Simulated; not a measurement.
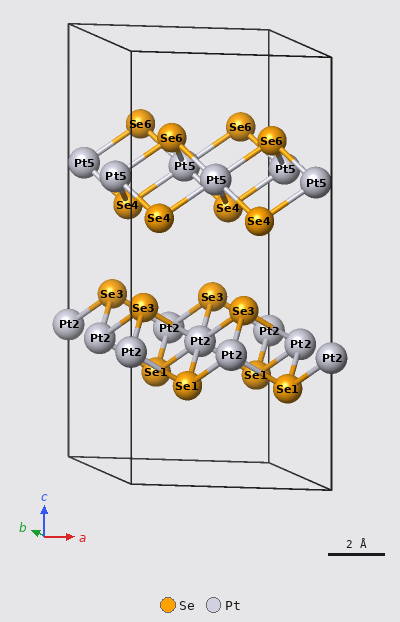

Figure 1. The structure as given in the input (ball-and-stick view of the 2 × 2 repeat of the cell, with the vacuum cut short, seen slightly off an axis; atoms are numbered from 1 in the order of the input).

Run report: PtSe$_{2}$, single-point calculation

System: PtSe$_{2}$ (slab, 6 atoms in the cell).
Method: DFT, revPBE, dispersion d3bj, plane waves, norm-conserving potentials, no spin polarisation.

The structure derives from an entry of the Crystallography Open Database. Figures and captions count atoms from 1; the log counts them from 0 in places.

**Input file**
```yaml
crystal:
  lattice:
    - [3.707035868, 0.0, 0.0]
    - [-1.853517934, 3.2103872345, 0.0]
    - [0.0, 0.0, 22.7981610548]
  atoms:
    - { symbol: Se, position: [0.6666666667, 0.3333333333, 0.1973843412] }
    - { symbol: Pt, position: [0.0, 0.0, 0.2554828984] }
    - { symbol: Se, position: [0.3333333333, 0.6666666667, 0.3135814555] }
    - { symbol: Se, position: [0.3333333333, 1.1666666667, 0.4675412417] }
    - { symbol: Pt, position: [1.0, 1.5, 0.5256397989] }
    - { symbol: Se, position: [0.6666666667, 0.8333333333, 0.583738356] }
kpoints:
  mp_grid: { grid: [9, 9, 1] }
hamiltonian:
  xc: revpbe
  pseudopotentials: { kind: nc }
  dispersion: d3bj
scf:
  occupations: { method: gaussian, width: 0.05 }
output:
  forces: true
  eigenvalues: true
efield:
  axis: 3
  dipole_correction: true
  ramp_width: 0.04
```

Launched with:
```bash
dft run input.yaml --threads 2 --pin off --max-ram 6144MiB --backend cpu --events-out ev --progress --plain --runs-dir out
```

**What the program printed**
```
Engine: dft, x86_64-unknown-linux-gnu
Pseudopotentials: kind: nc
Pseudopotential: Se, nc, valence charge 16, recommended cutoff 1170.089609 eV (normal), Se.nc.paw
Pseudopotential: Pt, nc, valence charge 18, recommended cutoff 1142.878222 eV (normal), Pt.nc.paw
Functional definition: revPBE
  parameter kappa = 1.245
  parameter beta = 0.06672455060314922
  exchange = pbe_x(kappa = kappa, mu = beta*pi^2/3)
  correlation = pbe_c(beta = beta)
Crystal: 6 atoms, lattice volume = 271.321 Å³
Basis set: ecut = 1170.089609 eV, 24709 PW (Γ), exchange–correlation on 90×90×512 points (8 copies of the dense FFT grid, shifted against one another)
Bands: 60, of which v1, the nominal top of the filled ones, is band 50 counted from 1 (49 counted from 0)
Symmetry: 2 space group operations
k-points: 25 of 81 (time reversal used)
Non-local potential: Se, projectors of the file, l = 0: 2, l = 1: 2, l = 2: 2
Non-local potential: Pt, projectors of the file, l = 0: 2, l = 1: 2, l = 2: 2, l = 3: 2
Initial density: superposition of atomic densities (neutral atoms: chi_scale 0, normalization atom)
Initial wavefunctions: pseudopotential atomic-orbital guess
Functional: x = revpbe(κ = 1.245, μ = 0.2195149727645171), c = pbe(β = 0.06672455060314922)
SCF iter   1: F=—  HF=-20310.404727 eV  |F-HF|=—  |Δ(HF+E_count)|=         —  Δρ=5.74e-2  dr2=8.18e0  ethr=3.10e-3  p=-0.000 e·Å  D=-4.54e-10 V/Å  ΔV_dip=0.00 eV  dr2_dipole=4.20e-7  V_vac-E_F(+/−)=4.74/4.74 eV  ⟨swp⟩=10.7  Hψ=7121  notcnv=0  defer=7
efield: sawtooth ramp at fractional position 0.8706 (placed from the atoms, in the widest stretch of the axis that holds none; the zero of the levels goes with the place), width 0.0400; the density the first Hamiltonian is built on has a dipole p = -0.000 e·Å; the dipole correction subtracts the counter field D = -4.54e-10 V/Å, which shifts the + side's vacuum level by +0.00 eV against the − side's; the planar-averaged density in the ramp window peaks in size at 2.1e-8 e/Å³
preconditioner: auto → Resta (q_TF=auto, 2.310 Å⁻¹)  ε∞=3.5  [insulator: Δε(μ)=1.282 eV  Ē_g=9.432 eV  σ=0.050 eV  W_gap=1.00  n_scr=70 (ndim 8)  ℏωp=15.0 eV  f_vac=0.497  D(μ)=0.00/eV (n_scr^D=0)  ε∞_Penn≈3.5  vacuum switching on, ρ_ref=6.5e-3 e/Å³]
SCF iter   2: F=—  HF=-20309.372880 eV  |F-HF|=—  |Δ(HF+E_count)|=    1.03e0  Δρ=2.24e-2  dr2=2.08e0  ethr=3.10e-3  p=0.000 e·Å  D=1.11e-4 V/Å  ΔV_dip=-0.00 eV  dr2_dipole=1.55e-6  V_vac-E_F(+/−)=5.39/5.39 eV  ⟨swp⟩=3.2  Hψ=3163  notcnv=0  defer=150
SCF iter   3: F=—  HF=-20309.022931 eV  |F-HF|=—  |Δ(HF+E_count)|=   3.50e-1  Δρ=1.25e-2  dr2=1.81e-1  ethr=2.08e-3  p=-0.000 e·Å  D=-2.44e-5 V/Å  ΔV_dip=0.00 eV  dr2_dipole=3.96e-7  V_vac-E_F(+/−)=5.09/5.09 eV  ⟨swp⟩=2.9  Hψ=2078  notcnv=0  defer=150
SCF iter   4: F=—  HF=-20309.013650 eV  |F-HF|=—  |Δ(HF+E_count)|=   9.28e-3  Δρ=2.33e-3  dr2=2.61e-2  ethr=1.81e-4  p=0.001 e·Å  D=4.28e-4 V/Å  ΔV_dip=-0.01 eV  dr2_dipole=3.43e-5  V_vac-E_F(+/−)=4.89/4.90 eV  ⟨swp⟩=2.7  Hψ=2894  notcnv=0  defer=150
SCF iter   5: F=—  HF=-20309.012033 eV  |F-HF|=—  |Δ(HF+E_count)|=   1.62e-3  Δρ=1.20e-3  dr2=1.29e-2  ethr=2.61e-5  p=-0.001 e·Å  D=-3.71e-4 V/Å  ΔV_dip=0.01 eV  dr2_dipole=2.66e-5  V_vac-E_F(+/−)=4.83/4.82 eV  ⟨swp⟩=2.0  Hψ=1723  notcnv=0  defer=150
SCF iter   6: F=—  HF=-20309.011534 eV  |F-HF|=—  |Δ(HF+E_count)|=   4.99e-4  Δρ=5.73e-4  dr2=9.01e-4  ethr=1.29e-5  p=0.000 e·Å  D=9.68e-5 V/Å  ΔV_dip=-0.00 eV  dr2_dipole=1.48e-6  V_vac-E_F(+/−)=4.85/4.85 eV  ⟨swp⟩=2.0  Hψ=1481  notcnv=0  defer=150
SCF iter   7: F=—  HF=-20309.012140 eV  |F-HF|=—  |Δ(HF+E_count)|=   6.07e-4  Δρ=1.73e-4  dr2=1.28e-4  ethr=9.01e-7  p=-0.000 e·Å  D=-2.78e-4 V/Å  ΔV_dip=0.01 eV  dr2_dipole=1.50e-5  V_vac-E_F(+/−)=4.84/4.83 eV  ⟨swp⟩=2.1  Hψ=1903  notcnv=0  defer=150
SCF iter   8: F=—  HF=-20309.012279 eV  |F-HF|=—  |Δ(HF+E_count)|=   1.39e-4  Δρ=1.51e-4  dr2=2.48e-4  ethr=1.28e-7  p=0.001 e·Å  D=8.04e-4 V/Å  ΔV_dip=-0.02 eV  dr2_dipole=1.20e-4  V_vac-E_F(+/−)=4.82/4.84 eV  ⟨swp⟩=2.4  Hψ=1912  notcnv=0  defer=150  recentre
SCF iter   9: F=—  HF=-20309.012238 eV  |F-HF|=—  |Δ(HF+E_count)|=   4.08e-5  Δρ=8.92e-5  dr2=1.92e-5  ethr=1.28e-7  p=-0.000 e·Å  D=-9.47e-5 V/Å  ΔV_dip=0.00 eV  dr2_dipole=1.62e-6  V_vac-E_F(+/−)=4.83/4.83 eV  ⟨swp⟩=2.0  Hψ=1616  notcnv=0  defer=150
SCF iter  10: F=—  HF=-20309.013090 eV  |F-HF|=—  |Δ(HF+E_count)|=   8.52e-4  Δρ=1.13e-5  dr2=3.45e-7  ethr=1.92e-8  p=-0.000 e·Å  D=-7.79e-6 V/Å  ΔV_dip=0.00 eV  dr2_dipole=6.35e-9  V_vac-E_F(+/−)=4.83/4.83 eV  ⟨swp⟩=2.0  Hψ=2684  notcnv=0  defer=150
SCF iter  11: F=-20309.013090 eV  HF=-20309.013090 eV  |F-HF|=2.98e-8  |Δ(HF+E_count)|=   5.24e-7  Δρ=3.63e-6  dr2=6.65e-8  ethr=1.00e-10  p=-0.000 e·Å  D=-1.67e-6 V/Å  ΔV_dip=0.00 eV  dr2_dipole=1.65e-9  V_vac-E_F(+/−)=4.83/4.83 eV  ⟨swp⟩=17.6  Hψ=8947  notcnv=0
SCF 1 converged in 11 iterations: F = -20309.013090 eV  dr2 = 6.65e-8
```

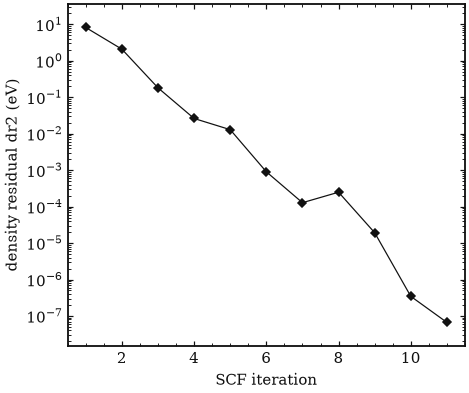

Figure 2. Convergence of the self-consistent field: density residual dr2 against the SCF iteration. The residual falls almost steadily, with no more than small rises.

```
SCF converged after 11 iterations
Free energy (F): -20309.013090 eV
Harris-Foulkes:  -20309.013090 eV  (|F-HF|=2.98e-8)
Internal energy: -20309.013090 eV  (E = F + TS)
E sigma→0 (E₀):  -20309.013090 eV
Fermi energy:    3.411310 eV
Dipole field:    D = 0.000045 V/Å  (p = 0.000068 e·Å, saw-weighted, corrected)
Work function:   Φ+ = 4.8290 eV   Φ− = 4.8300 eV
Levels:          The Fermi level and band energies are counted from a zero that moves with the ramp; work functions are not
--- Per-component energies (eV) ---
  E_band       = -2868.305377
  E_kinetic    = 10569.967245
  E_local      = -91111.451509  (includes V_loc(G=0)·N_el)
  E_nonlocal   = -4586.381024
  E_hartree    = 42517.846728
  E_xc         = -3933.883584
  E_vxc        = -2776.142856  (∫ρ·V_xc dr)
  E_efield     = 0.000000  (sawtooth field / dipole correction)
  E_vefield    = 0.000000  (∫n·V_field dr)
  E_ewald      = 26238.951443
  E_disp       = -4.062389  (pairwise vdW)
  E_smearing   = -0.000000  (= −TS)
  E_closure    = 0.000000  (closes the sum)
  Σ components = -20309.013090   (vs F -20309.013090, Δ=0.00e0)
--- Forces (eV/Å), atoms counted from 1 ---
  atom   1  Se    -0.00643276    -0.00371395    -0.06992406
  atom   2  Pt     0.00882120     0.00509292     0.11781784
  atom   3  Se    -0.00238372    -0.00137624     0.20268580
  atom   4  Se    -0.00238424    -0.00137654    -0.20269949
  atom   5  Pt     0.00882095     0.00509278    -0.11779575
  atom   6  Se    -0.00643156    -0.00371326     0.06987991
  max |Σ_I F_I| component: 3.58e-5 eV/Å
--- Band table (eV; the first three rows and the last of 25) ---
  k-point 0: bands = ["-95.8181", "-95.8179", "-49.9856", "-49.9854", "-49.9850", "-49.9848", "-49.9413", "-49.9411", "-44.9050", "-44.9050", "-44.9050", "-44.9050", "-44.8900", "-44.8900", "-44.8900", "-44.8900", "-44.8614", "-44.8612", "-44.8606", "-44.8606", "-44.8471", "-44.8470", "-44.8426", "-44.8426", "-44.8422", "-44.8422", "-44.8276", "-44.8275", "-11.3806", "-11.3321", "-9.6324", "-9.5340", "-2.6319", "-2.4242", "-2.4224", "-2.4201", "-2.4171", "-2.3466", "-0.2053", "-0.2048", "-0.2043", "-0.2040", "1.1861", "1.4411", "1.7409", "2.5080", "2.6318", "2.6570", "2.6818", "2.7075", "5.5714", "5.6106", "5.6497", "5.6906", "7.2461", "7.5810", "8.1129", "8.2279", "8.3044", "9.0413"]
  k-point 1: bands = ["-95.8181", "-95.8179", "-49.9864", "-49.9862", "-49.9857", "-49.9855", "-49.9412", "-49.9410", "-44.9050", "-44.9050", "-44.9050", "-44.9049", "-44.8901", "-44.8900", "-44.8900", "-44.8899", "-44.8613", "-44.8612", "-44.8606", "-44.8605", "-44.8471", "-44.8470", "-44.8426", "-44.8426", "-44.8423", "-44.8422", "-44.8275", "-44.8275", "-11.2472", "-11.1992", "-9.6352", "-9.5448", "-2.5362", "-2.4413", "-2.4152", "-2.3432", "-2.3430", "-2.2113", "-0.4027", "-0.3975", "-0.2950", "-0.2949", "0.9275", "1.0022", "1.8774", "2.4254", "2.5502", "2.6677", "2.6688", "2.8867", "4.8412", "4.8885", "5.4471", "5.4478", "7.6442", "7.8705", "8.5425", "8.9479", "8.9597", "9.3370"]
  k-point 2: bands = ["-95.8180", "-95.8178", "-49.9894", "-49.9892", "-49.9866", "-49.9864", "-49.9410", "-49.9408", "-44.9050", "-44.9050", "-44.9048", "-44.9048", "-44.8901", "-44.8901", "-44.8899", "-44.8898", "-44.8613", "-44.8612", "-44.8605", "-44.8605", "-44.8470", "-44.8469", "-44.8427", "-44.8426", "-44.8423", "-44.8423", "-44.8275", "-44.8274", "-10.8778", "-10.8324", "-9.6454", "-9.5761", "-2.5272", "-2.4235", "-2.1630", "-2.1627", "-2.0881", "-1.9179", "-1.1000", "-1.0851", "-0.4159", "-0.4158", "0.4773", "0.4811", "2.0420", "2.2480", "2.3609", "2.4427", "2.4511", "2.6630", "3.9528", "4.3059", "5.2297", "5.2297", "8.2762", "8.3808", "8.6616", "8.6793", "9.4984", "9.9924"]
  k-point 24: bands = ["-95.8179", "-95.8177", "-49.9956", "-49.9954", "-49.9886", "-49.9884", "-49.9406", "-49.9404", "-44.9051", "-44.9050", "-44.9045", "-44.9045", "-44.8901", "-44.8901", "-44.8896", "-44.8896", "-44.8611", "-44.8610", "-44.8607", "-44.8606", "-44.8468", "-44.8468", "-44.8429", "-44.8428", "-44.8421", "-44.8420", "-44.8273", "-44.8272", "-9.8847", "-9.8322", "-9.7068", "-9.6623", "-3.3537", "-3.3022", "-2.0930", "-2.0900", "-1.4107", "-1.2579", "-1.0779", "-0.9256", "-0.2904", "-0.2767", "0.3276", "0.3641", "0.3763", "0.3864", "1.1462", "1.3974", "1.4862", "1.6106", "4.8159", "4.8635", "5.0006", "5.2010", "7.5149", "8.0613", "9.3239", "9.7972", "10.6052", "10.7021"]
```

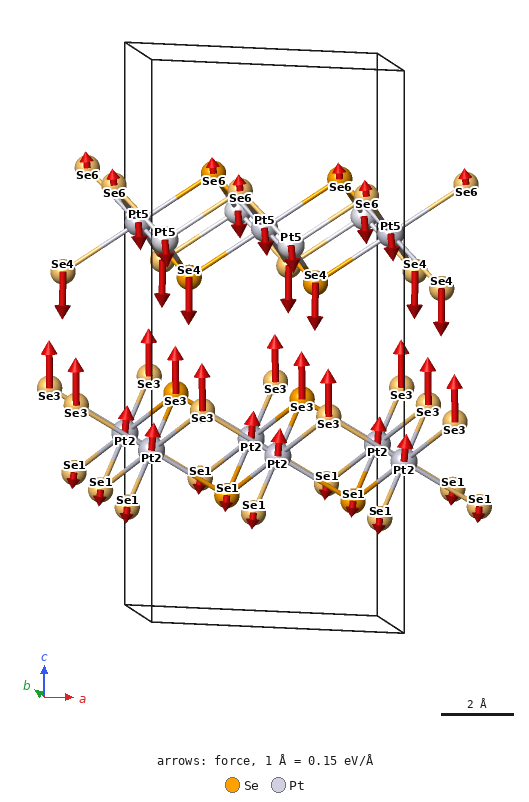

Figure 3. Forces on the atoms as red arrows (ball-and-stick view of the 2 × 1 repeat of the cell, with the vacuum cut short, seen slightly off an axis; neighbours outside the cell are drawn fainter; atoms are numbered from 1 in the order of the input). The largest act on Se3, Se4 (0.20 eV/Å); Pt2, Pt5 (0.12 eV/Å); Se1, Se6 (0.07 eV/Å). The geometry is not a stationary point of this energy.

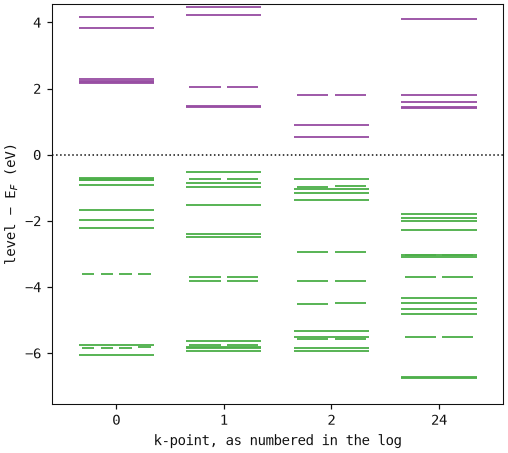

Figure 4. Kohn–Sham levels near the Fermi level (dotted) at the few k-points that the log prints; levels within 0.02 eV of each other stand side by side. Among these points the highest filled and lowest empty levels are 1.07 eV apart; the gap on the full mesh, 1.02 eV, has an edge at a point that isn't printed.

**Results in brief**

```csv
quantity,value
outcome,converged
electrons treated,100
free energy,−20309.0131 eV
Fermi energy,3.411 eV
gap on the k-point mesh,1.02 eV
largest force (length of the vector),0.203 eV/Å
hardware,"2 threads of Intel Xeon @ 2.90GHz (Ice Lake), 64 GiB of memory available, shared host"
wall time,74 s (CPU time 2.5 min)
peak memory,1.8 GiB
```

**Remarks**

Settings chosen away from the usual ones: hamiltonian.pseudopotentials set to {"kind": "nc"}; hamiltonian.xc set to revpbe (from pbe); basis.ecutwfc removed. Spin–orbit coupling is left out, which matters for Pt.
